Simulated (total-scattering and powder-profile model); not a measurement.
# How far must one measure? G(r) of CoPO₄ and the range of Q

CoPO₄ (space group Pca2₁, No. 29), a = 10.465 Å, b = 5.229 Å and c = 13.472 Å (computed by DFT). G(r) was computed from the structure for neutrons, with the data cut at Q = 8, 16 and 25 Å⁻¹.

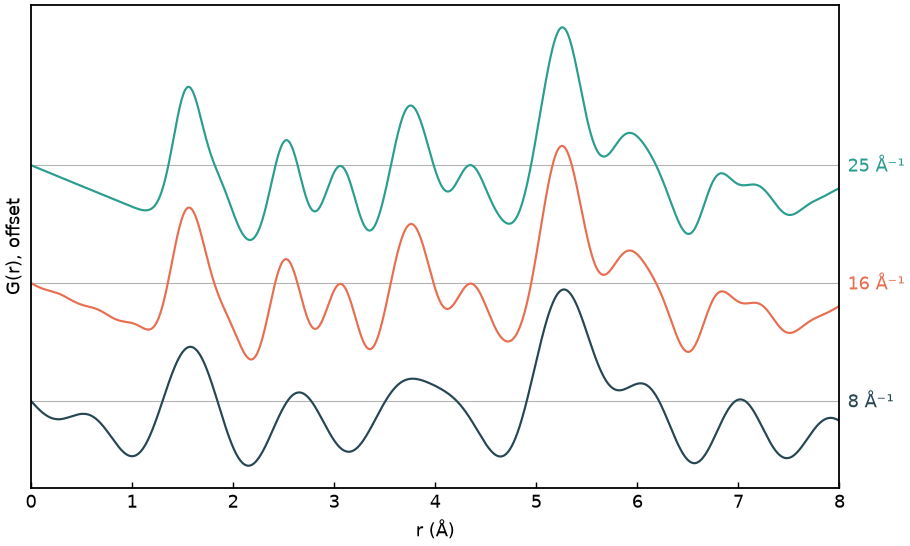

Two distances can be told apart only if they differ by about π/Q_max, which is 0.39 Å at 8 Å⁻¹ and 0.13 Å at 25 Å⁻¹. Thermal motion sets another limit: the pairs at the first distance alone give a peak about 0.34 Å wide, however far the data go. The cut also leaves ripples around every peak, with a period of about 2π/Q_max, 0.79 Å in the lowest curve. They are no distances, though they look like small peaks. The run says nothing on whether this crystal structure is the stable one.
